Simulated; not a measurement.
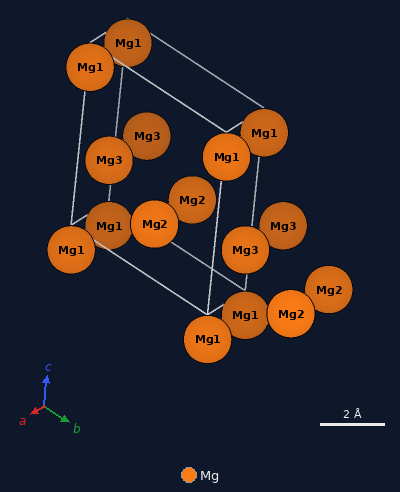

**Figure 1.** The input geometry (spheres-only view of the cell of the calculation, repeated 2 × 2 × 1, seen slightly off an axis; atoms are numbered from 1 in the order of the input). An atom can appear more than once, as a periodic image.

# Run report: Mg, single-point calculation

The run: single-point calculation of Mg (3 atoms in the cell). Method and program: DFT r2SCAN, scalar-relativistic, plane waves, PAW, no spin polarisation.

The structure derives from a Materials Project entry. Figures and captions count atoms from 1; the log counts them from 0 in places.

### Input
```yaml
crystal:
  lattice:
    - [-3.22025235, 0.0, 0.0]
    - [0.0, 0.0, -5.21820626]
    - [1.610126175, -4.873058275, 2.60910313]
  atoms:
    - { symbol: Mg, position: [0.5, 0.13991498, 0.0] }
    - { symbol: Mg, position: [0.73632659, 0.75112565, 0.47265318] }
    - { symbol: Mg, position: [0.26367341, 0.27847247, 0.52734682] }
basis:
  ecutwfc: 500
  fft_grid_basis: typed
kpoints:
  mp_grid: { grid: [12, 12, 12] }
hamiltonian:
  xc: r2scan
  pseudopotentials: { kind: paw }
scf:
  occupations: { method: gaussian, width: 0.1 }
output:
  forces: true
  stress: true
  eigenvalues: true
  bader: true
  write_density: true
  volumetric_format: npy
```

Run on 1 thread of Arm Neoverse N1, 98 GiB of memory available, shared host.

Run as:
```bash
dft run input.yaml --threads 1 --pin off --max-ram 2560MiB --backend cpu --events-out ev --progress --plain --runs-dir out
```

### Log
```
Engine: dft, aarch64-unknown-linux-gnu
Pseudopotentials: kind: paw
Pseudopotential: Mg, paw, valence charge 10, recommended cutoff 500 eV (meta_gga), Mg.paw
Functional definition: r2SCAN
  parameter k0 = 0.174
  parameter k1 = 0.065
  parameter a1 = 4.9479
  exchange = r2scan_x(k0 = k0, k1 = k1, a1 = a1)
  correlation = r2scan_c
Crystal: 3 atoms, lattice volume = 81.887 Å³
Basis set: ecut = 500 eV, 2085 PW (Γ), exchange–correlation on 96×160×180 points (64 copies of the dense FFT grid, shifted against one another)
Bands: 19, of which v1, the nominal top of the filled ones, is band 15 counted from 1 (14 counted from 0)
Symmetry: 4 space group operations
Space group: Imm2 (ITA 44), of the structure as read, at distance tolerance 4.3e-5 Å
k-points: 280 of 1728 (time reversal used)
Non-local potential: Mg, projectors of the file, l = 0: 3, l = 1: 2, l = 2: 1
PAW form: soft (Blöchl's): semilocal exchange-correlation on the pseudo side does not see the compensation charge
PAW frozen core: Mg, regenerated for the run's functional (the file was generated under x = pbe(κ = 0.804, μ = 0.2195149727645171), c = pbe(β = 0.06672455060314922))
PAW one-centre angular grid: Mg, 302 points (default); XC on 224 Gauss nodes
Initial density: superposition of atomic densities (neutral atoms: chi_scale 0, normalization atom), corrected by the library's trained network
Initial wavefunctions: pseudopotential atomic-orbital guess
Functional: x = r2scan, c = r2scan; τ floored in thin density (d = 2e-4 eV/Å³)
SCF iter   1: F=—  HF=-5778.419624 eV  |F-HF|=—  |Δ(HF+E_count)|=         —  Δρ=6.68e-3  dr2=1.29e-2  dr2_τ=7.39e-4  ethr=1.77e-3  ⟨swp⟩=5.7  Hψ=23341  notcnv=0
preconditioner: auto → Kerker (q_TF=auto, 2.308 Å⁻¹)  [metal: Δε(μ)=0.006 eV  Ē_g=5.513 eV  σ=0.100 eV  W_gap=0.04  n_scr=18 (ndim 8)  ℏωp=10.1 eV  f_vac=0.000  D(μ)=1.31/eV (n_scr^D=6)]
SCF iter   2: F=—  HF=-5778.427795 eV  |F-HF|=—  |Δ(HF+E_count)|=   8.17e-3  Δρ=2.80e-3  dr2=3.38e-3  dr2_τ=8.74e-5  ethr=4.28e-5  ⟨swp⟩=2.0  Hψ=12870  notcnv=0  defer=10
SCF iter   3: F=—  HF=-5778.428430 eV  |F-HF|=—  |Δ(HF+E_count)|=   6.36e-4  Δρ=7.79e-4  dr2=6.82e-4  dr2_τ=9.87e-6  ethr=1.13e-5  ⟨swp⟩=2.0  Hψ=9158  notcnv=0  defer=10
SCF iter   4: F=—  HF=-5778.428679 eV  |F-HF|=—  |Δ(HF+E_count)|=   2.49e-4  Δρ=1.62e-4  dr2=4.11e-5  dr2_τ=6.08e-7  ethr=2.27e-6  ⟨swp⟩=2.0  Hψ=6166  notcnv=0  defer=10
SCF iter   5: F=—  HF=-5778.428692 eV  |F-HF|=—  |Δ(HF+E_count)|=   1.23e-5  Δρ=4.76e-5  dr2=2.77e-6  dr2_τ=2.24e-8  ethr=1.37e-7  ⟨swp⟩=3.0  Hψ=8850  notcnv=0  defer=10
SCF iter   6: F=—  HF=-5778.428695 eV  |F-HF|=—  |Δ(HF+E_count)|=   3.20e-6  Δρ=1.66e-5  dr2=4.84e-7  dr2_τ=1.92e-9  ethr=9.25e-9  ⟨swp⟩=2.0  Hψ=6191  notcnv=0  defer=10
SCF iter   7: F=-5778.428695 eV  HF=-5778.428695 eV  |F-HF|=3.81e-9  |Δ(HF+E_count)|=   5.11e-7  Δρ=4.72e-6  dr2=2.81e-8  dr2_τ=3.15e-10  ethr=3.33e-10  ⟨swp⟩=6.2  Hψ=21047  notcnv=0
SCF 1 converged in 7 iterations: F = -5778.428695 eV  dr2 = 2.81e-8
  greatest PAW one-centre occupation: 1.000 electrons in one spin orbital (limit 2), on the Mg atom at site 0 (counted from 0), in its partial waves of l = 0
```

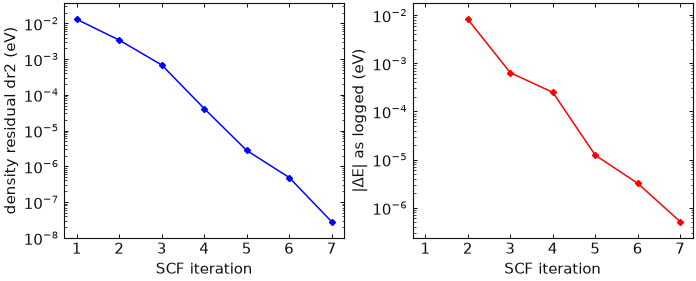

**Figure 2.** Convergence of the self-consistent field: density residual dr2 and size of the energy change against the SCF iteration. The residual falls at every step.

```
SCF converged after 7 iterations
Free energy (F): -5778.428695 eV
Harris-Foulkes:  -5778.428695 eV  (|F-HF|=3.81e-9)
Internal energy: -5778.422160 eV  (E = F + TS)
E sigma→0 (E₀):  -5778.425428 eV
Entropy (-TS):   -0.006536 eV (-2.179 meV/atom)
Fermi energy:    4.250460 eV
--- Per-component energies (eV) ---
  E_band       = -1159.105567
  E_kinetic    = 221.631126
  E_local      = -5254.378557  (includes V_loc(G=0)·N_el)
  E_nonlocal   = 288.037589
  E_hartree    = 1910.984108
  E_xc         = -77.933089
  E_vxc        = -113.324151  (∫ρ·V_xc dr)
  E_paw        = -889.033853  (= ΣΔE_a)
  E_vpaw       = -130.585600  (= ΣTr[D̂ρ^β])
  E_aug_tail   = -0.000004  (compensation charges beyond the density's cutoff)
  E_vtau       = 7.544318  (kinetic-family band-sum trace: ∫τ·v_τ [+ j·A + Jᵃ·Aᵃ] dr)
  E_ewald      = -1977.650855
  E_core_change = -0.078624  (= ΣΔE_core)
  E_smearing   = -0.006536  (= −TS)
  E_closure    = -0.000000  (closes the sum)
  Σ components = -5778.428695   (vs F -5778.428695, Δ=0.00e0)
--- Forces (eV/Å), atoms counted from 1 ---
  atom   1  Mg     0.00000000     0.00000000     0.42763083
  atom   2  Mg     0.00000000     0.10934744    -0.21383052
  atom   3  Mg     0.00000000    -0.10934744    -0.21383052
  max |Σ_I F_I| component: 3.02e-5 eV/Å
--- Stress (GPa, compression-positive) ---
       -1.405998       0.000000       0.000000
        0.000000       0.289317       0.000000
        0.000000       0.000000       0.060150
  P = ⅓ Tr σ = -0.3522 GPa (-3.522 kbar)
--- Band table (eV; the first three rows and the last of 280) ---
  k-point 0: bands = ["-74.8975", "-74.8322", "-74.8289", "-40.0199", "-39.9876", "-39.9812", "-39.9491", "-39.9428", "-39.9284", "-39.9176", "-39.9068", "-39.9009", "-2.5149", "3.0893", "4.2821", "4.4953", "5.3138", "5.3525", "6.8112"]
  k-point 1: bands = ["-74.8975", "-74.8322", "-74.8289", "-40.0198", "-39.9872", "-39.9812", "-39.9492", "-39.9429", "-39.9287", "-39.9176", "-39.9068", "-39.9009", "-2.4713", "2.6976", "4.0152", "4.7896", "5.2655", "5.7424", "7.0830"]
  k-point 2: bands = ["-74.8975", "-74.8322", "-74.8289", "-40.0197", "-39.9859", "-39.9812", "-39.9495", "-39.9430", "-39.9297", "-39.9175", "-39.9068", "-39.9010", "-2.3417", "1.9711", "3.7305", "4.5507", "5.9983", "6.3166", "7.7718"]
  k-point 279: bands = ["-74.8966", "-74.8297", "-74.8297", "-40.0180", "-39.9982", "-39.9808", "-39.9460", "-39.9455", "-39.9353", "-39.9320", "-39.9090", "-39.9088", "2.5427", "2.7306", "3.2116", "3.6430", "6.5211", "6.6197", "6.9255"]
--- Bader charges: 3 sites ---
  site symbol  charge [e]  shift [e]
     0     Mg      0.2156     0.0001
     1     Mg     -0.1077     0.0001
     2     Mg     -0.1079     0.0001
  estimated error of the sums over rays = 4.1e-4 e
```

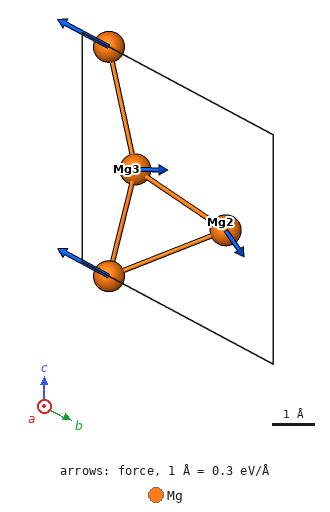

**Figure 3.** Forces on the atoms as blue arrows (ball-and-stick view of the cell of the calculation, along the a axis; atoms are numbered from 1 in the order of the input). The largest act on Mg1 (0.43 eV/Å); Mg2, Mg3 (0.24 eV/Å). The geometry is not a stationary point of this energy.

### Key numbers

| quantity | value |
| --- | --- |
| outcome | converged |
| electrons treated | 30 |
| free energy | −5778.4287 eV |
| Fermi energy | 4.250 eV |
| gap on the k-point mesh | none (metallic) |
| largest force (length of the vector) | 0.428 eV/Å |
| wall time | 3.4 min |
| peak memory | 0.83 GiB |
